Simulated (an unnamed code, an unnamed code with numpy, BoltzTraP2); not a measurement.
## How the level of theory moves the band edges of AlP

Which level of theory is worth its cost for the band edges of AlP?

Program: the unnamed code. Level of theory: DFT LDA, scalar-relativistic, plane waves, PAW, in the first sound run; inputs show where later runs differ. Results are calculated unless marked as measured.

The database entry behind the starting cell differs from later determinations by our own check (0.1 to 0.3 % short, probably kX units), so it need not match the best structure at ambient conditions.

## Step 1: The starting structure

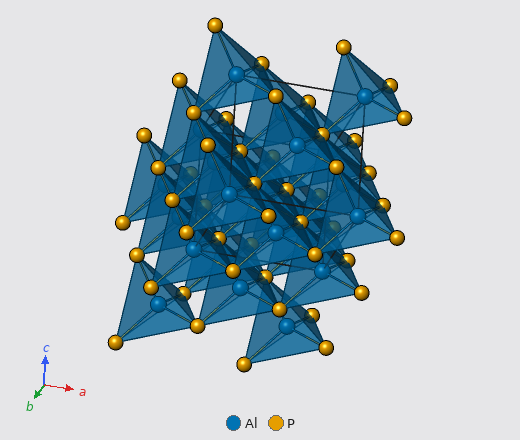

The starting structure, seen from a free direction (aluminium blue, phosphorus orange). 1×2×1 cells are drawn. This picture shows the conventional cell, with its axes. Some periodic images of atoms are drawn too.

Structure file:

```cif
data_structure
_symmetry_space_group_name_H-M 'F-43m'
_symmetry_Int_Tables_number 216
_cell_length_a 5.4510
_cell_length_b 5.4510
_cell_length_c 5.4510
_cell_angle_alpha 90.000
_cell_angle_beta 90.000
_cell_angle_gamma 90.000
_cell_volume 161.97
loop_
_atom_site_label
_atom_site_type_symbol
_atom_site_symmetry_multiplicity
_atom_site_Wyckoff_symbol
_atom_site_fract_x
_atom_site_fract_y
_atom_site_fract_z
_atom_site_occupancy
Al1 Al 4 a 0.00000 0.00000 0.00000 1
P1 P 4 c 0.25000 0.25000 0.25000 1
```

## Step 2: Run at the given cell

The cell keeps its given size, so that the results do not carry the functional's error in volume. Symmetry or small forces leave the ions in place.

Contents of input.yaml:

```yaml
crystal:
  lattice:
    - [0.0, 2.7255, 2.7255]
    - [2.7255, 0.0, 2.7255]
    - [2.7255, 2.7255, 0.0]
  atoms:
    - { symbol: Al, position: [0.0, 0.0, 0.0] }
    - { symbol: P, position: [0.75, 0.75, 0.75] }
kpoints:
  mp_grid: { grid: [8, 8, 8] }
hamiltonian:
  xc: lda
scf:
  occupations: { method: gaussian, width: 0.02 }
output:
  forces: true
  stress: true
  eigenvalues: true
  populations: true
  write_density: true
  write_potential: true
  elf: true
  volumetric_format: npy
```

On the command line:

```sh
$ dft run input.yaml --threads 2 --pin off --max-ram 5120MiB --backend cpu --events-out ev --progress --plain --runs-dir out
```

Numbers of over 12 decimals in the logs are rounded to 6 here.

What it wrote:

```text
Engine: dft, aarch64-unknown-linux-gnu
Pseudopotentials: kind: paw
Pseudopotential: Al, paw, valence charge 3, recommended cutoff 420 eV (normal), Al.paw
Pseudopotential: P, paw, valence charge 5, recommended cutoff 420 eV (normal), P.paw
Functional definition: SPW92
  exchange = slater_x
  correlation = pw_c
Crystal: 2 atoms, lattice volume = 40.492 Å³
Basis set: ecut = 420 eV, 749 PW (Γ)
[...]
k-point 1: bands = ["-6.4492", "3.6645", "4.7633", "4.7633", "8.4977", "9.6796", "9.6796", "9.9022"]
  k-point 2: bands = ["-5.9585", "1.6955", "4.4666", "4.4666", "8.1132", "9.9826", "9.9826", "11.7205"]
  k-point 28: bands = ["-4.1923", "-0.0563", "1.6863", "2.0492", "9.1313", "10.7762", "10.9241", "11.1825"]
--- Löwdin populations: 2 sites ---
  site symbol       q [e]
     0     Al      2.6259
     1      P      5.3160
  spilling = 0.007269 (of n_electrons = 8.000000)
[key lines of the parts left out:]
SCF converged after 6 iterations
Free energy (F): -1240.040365 eV
Fermi energy:    5.632187 eV
P = ⅓ Tr σ = -0.8308 GPa (-8.308 kbar)
```

Run time: 0.97 s. Hardware: 2 threads of Arm Neoverse V1, shared host; peak memory 0.27 GiB; 1.8 s of CPU time.

Numbers from this step:

```yaml
free_energy: -1240.0404 eV
pressure: -0.8308 GPa
energy_per_atom: -620.0202 eV
volume_per_atom: 20.25 Å³
vbm_k: 0, 0, 0
cbm_k: 0, -0.5, -0.5
gap_on_the_ground_state_mesh: 1.437 eV
direct_gap_on_the_ground_state_mesh: 3.148 eV
```

At this level the gap is 1.44 eV on the k-mesh of the self-consistent run, which can miss the band edges.

## Step 3: Effective masses

Central differences along 13 directions give the curvature at each extremum. Two step lengths are used, which the caption names.

input.yaml, the sections that differ from step 2:

```yaml
scf:
  occupations: { method: gaussian, width: 0.01 }
  n_extra_bands: 8
output:
  eigenvalues: true
  eigenstates:
    kpoints:
      - [0.0, -0.5, -0.5]
      - [0.0, -0.496529786, -0.496529786]
      - [0.003470214, -0.5, -0.496529786]
      - [0.003470214, -0.496529786, -0.5]
      - [0.002453812, -0.497546188, -0.495092376]
      - [-0.002453812, -0.497546188, -0.5]
      - [0.002453812, -0.495092376, -0.497546188]
      - [-0.002453812, -0.5, -0.497546188]
      [... 98 more points cut here ...]
checkpoint:
  read: start.run
  write: ck
  compress: false
  write_wavefunctions: false
  write_every: 100000
# crystal, kpoints, hamiltonian: as in step 2
```

What it wrote:

```text
[...]
Crystal: 2 atoms, lattice volume = 40.492 Å³
Basis set: ecut = 420 eV, 749 PW (Γ)
Bands: 12, of which v1, the nominal top of the filled ones, is band 4 counted from 1 (3 counted from 0)
Symmetry: 24 space group operations
[...]
k-points: 29 of 512 (time reversal used)
[...]
E sigma→0 (E₀):  -1240.040365 eV
Fermi energy:    5.632182 eV
[...]
--- Band table (eV; the first three rows and the last of 29) ---
  k-point 0: bands = [-6.6233, 4.9135, 4.9135, 4.9135, 8.0616, 9.3956, 9.3956, 9.3956, ... 4 higher]
  k-point 1: bands = [-6.4492, 3.6645, 4.7633, 4.7633, 8.4977, 9.6795, 9.6795, 9.9022, ... 4 higher]
  k-point 2: bands = [-5.9585, 1.6955, 4.4666, 4.4666, 8.1132, 9.9826, 9.9826, 11.7205, ... 4 higher]
  k-point 28: bands = [-4.1923, -0.0563, 1.6863, 2.0492, 9.1313, 10.7762, 10.9241, 11.1825, ... 4 higher]
[key lines of the parts left out:]
SCF converged after 2 iterations
Free energy (F): -1240.040365 eV
```

Elapsed: 2.5 s, on 2 threads; peak memory 0.26 GiB.

This step gave:

- gap: 1.438 eV
- least direct gap at the extrema: 3.148 eV

Principal masses from central differences at 0.008 and 0.03 1/Å; none where several bands meet, where no mass tensor could be fitted or where the gap at the point is too small for a parabola. Band extrema:

| band | point | k1 | k2 | k3 | valleys in the zone | degeneracy | E - E_VBM (eV) | direct gap there (eV) | m1 (m_e) | m2 (m_e) | m3 (m_e) | DOS mass of one valley (m_e) | conductivity mass (m_e) | non-parabolicity (1/eV) |
| --- | --- | --- | --- | --- | --- | --- | --- | --- | --- | --- | --- | --- | --- | --- |
| conduction | X | 0 | -0.5 | -0.5 | 3 | 1 | 1.438 | 3.562 | 0.243 | 0.243 | 0.78 | 0.358 | 0.315 | - |
| valence | Γ | 0 | 0 | 0 | 1 | 3 | 0 | 3.148 | - | - | - | - | - | - |

The refined gap is 1.438 eV, within a few meV of the value on the ground-state mesh. The valence top is threefold here, which spin–orbit coupling would split.

## Step 4: Self-consistent run, PBE

The same cell under PBE, with the cutoff that its files recommend.

This step: DFT PBE, scalar-relativistic, plane waves, norm-conserving pseudopotentials (unnamed code).

input.yaml, the sections that differ from step 3:

```yaml
hamiltonian:
  xc: pbe
  pseudopotentials: { kind: nc }
scf:
  occupations: { method: gaussian, width: 0.01 }
output:
  forces: true
  stress: true
  eigenvalues: true
  populations: true
# crystal, kpoints: as in step 3
# checkpoint: removed
```

What it wrote:

```text
[...]
Crystal: 2 atoms, lattice volume = 40.492 Å³
Basis set: ecut = 598.650497 eV, 1363 PW (Γ), exchange–correlation on 64×64×64 points (8 copies of the dense FFT grid, shifted against one another)
Bands: 8, of which v1, the nominal top of the filled ones, is band 4 counted from 1 (3 counted from 0)
Symmetry: 24 space group operations
[...]
--- Stress (GPa, compression-positive) ---
        2.651026       0.000000      -0.000000
       -0.000000       2.651026       0.000000
       -0.000000       0.000000       2.651026
  P = ⅓ Tr σ = 2.6510 GPa (26.510 kbar)
--- Band table (eV; the first three rows and the last of 29) ---
[...]
--- Löwdin populations: 2 sites ---
  site symbol       q [e]
     0     Al      2.6097
     1      P      5.3305
  spilling = 0.007471 (of n_electrons = 8.000000)
[key lines of the parts left out:]
SCF converged after 6 iterations
Free energy (F): -356.972812 eV
Fermi energy:    5.860492 eV
```

Wall time 1.4 s (2 threads); peak memory 0.28 GiB.

Numbers from this step:

| Item | Value |
| --- | --- |
| free energy | -356.9728 eV |
| pressure | 2.651 GPa |
| energy per atom | -178.4864 eV |
| gap on the ground-state mesh | 1.570 eV |
| direct gap on the ground-state mesh | 3.326 eV |

At this level the gap is 1.57 eV on the k-mesh of the self-consistent run, which can miss the band edges.

## Step 5: Effective masses, PBE

The geometry of step 3 again, with the functional, the potentials and the cutoff changed.

input.yaml, the sections that differ from step 4:

```yaml
scf:
  occupations: { method: gaussian, width: 0.01 }
  n_extra_bands: 8
output:
  eigenvalues: true
  eigenstates:
    kpoints:
      - [0.0, -0.5, -0.5]
      - [0.0, -0.496529786, -0.496529786]
      - [0.003470214, -0.5, -0.496529786]
      - [0.003470214, -0.496529786, -0.5]
      - [0.002453812, -0.497546188, -0.495092376]
      - [-0.002453812, -0.497546188, -0.5]
      - [0.002453812, -0.495092376, -0.497546188]
      - [-0.002453812, -0.5, -0.497546188]
      [... 98 more points cut here ...]
checkpoint:
  read: start.run
  write: ck
  compress: false
  write_wavefunctions: false
  write_every: 100000
# crystal, kpoints, hamiltonian: as in step 4
```

Total energies of two functionals don't compare. Total energies from different potential files don't compare.

What it wrote:

```text
Warning: checkpoint.read: basis.xc_grid differs: saved 2, current 1 (points along each axis for each point of the dense box; where the key is left out runs that use forces, runs that use the stress, dielectric runs by a finite field, finite-displacement phonons, runs of phonons.displacement_patterns under a GGA or a meta-GGA, phonons by method: dfpt, dielectric runs by the response, runs on support functions, runs on [...]
[...]
E sigma→0 (E₀):  -356.972811 eV
Fermi energy:    5.860536 eV
[...]
--- Band table (eV; the first three rows and the last of 29) ---
  k-point 0: bands = [-6.4605, 5.0753, 5.0753, 5.0753, 8.4014, 9.6431, 9.6431, 9.6431, ... 4 higher]
  k-point 1: bands = [-6.2872, 3.8496, 4.9265, 4.9265, 8.8051, 9.9272, 9.9272, 10.1817, ... 4 higher]
  k-point 2: bands = [-5.7992, 1.8921, 4.6312, 4.6312, 8.4156, 10.2314, 10.2314, 12.0311, ... 4 higher]
  k-point 28: bands = [-4.0526, 0.1434, 1.8879, 2.2482, 9.4001, 11.0327, 11.2247, 11.4674, ... 4 higher]
[key lines of the parts left out:]
SCF converged after 2 iterations
Free energy (F): -356.972811 eV
```

It took 4.2 s on 2 threads; peak memory 0.28 GiB.

This step gave:

* gap: 1.571 eV
* least direct gap at the extrema: 3.326 eV

Principal masses from central differences at 0.008 and 0.03 1/Å; none where several bands meet, where no mass tensor could be fitted or where the gap at the point is too small for a parabola. Band extrema:

| band | point | k1 | k2 | k3 | valleys in the zone | degeneracy | E - E_VBM (eV) | direct gap there (eV) | m1 (m_e) | m2 (m_e) | m3 (m_e) | DOS mass of one valley (m_e) | conductivity mass (m_e) | non-parabolicity (1/eV) |
| --- | --- | --- | --- | --- | --- | --- | --- | --- | --- | --- | --- | --- | --- | --- |
| conduction | X | 0 | -0.5 | -0.5 | 3 | 1 | 1.571 | 3.682 | 0.248 | 0.248 | 0.784 | 0.364 | 0.321 | - |
| valence | Γ | 0 | 0 | 0 | 1 | 3 | 0 | 3.326 | - | - | - | - | - | - |

The gap goes from 1.44 eV at the first level to 1.57 eV.

## Step 6: The levels side by side

This step: a comparison of the levels above (unnamed code with numpy post-processing).

Conductivity masses. Electrons: from the curvature at the edge. Holes: thermal values at 300 K, over all valleys and branches. CPU times add up the ground-state, band and mass runs of each level on shared hosts; where the first level's ground state is a relaxation, they do not compare like with like.

| level | gap (eV) | VBM | CBM | electron conductivity mass (mₑ) | hole conductivity mass (mₑ) | CPU (s) |
| --- | --- | --- | --- | --- | --- | --- |
| LDA, PAW | 1.438 | Γ | X | 0.315 | 0.533 | 16 |
| PBE, norm-conserving pseudopotentials | 1.571 | Γ | X | 0.321 | 0.545 | 28 |

## Step 7: Summary of results

```yaml
lda_paw: gap 1.44 eV, Γ to X, electron conductivity mass 0.315 mₑ
pbe_norm_conserving_pseudopotentials: gap 1.57 eV, Γ to X, electron conductivity mass 0.321 mₑ
```

The electron mass moves less than the gap (0.32 to 0.32 mₑ), so the choice among these levels matters little for it. At the common cell the levels leave pressures from -0.8 to 2.7 GPa; each relaxed on its own would give another gap. Every level here is semilocal, and such functionals tend to give gaps that are too small, so their spread is no measure of the error. All levels share one cell, so the differences come from the level of theory, with the cutoffs and files that go with it.

[Launcher and loader lines and one remark on files are left out of these logs.]

[Logs are printed without paths, hosts, clocks, repeated set-up lines and the standing remarks that a program may print on its own settings, such as how far it seeks lower states.]

[Hosts, paths, dates, database ids (printed as entryN), source tags and the programs' standing remarks are cut or masked in the printed files.]
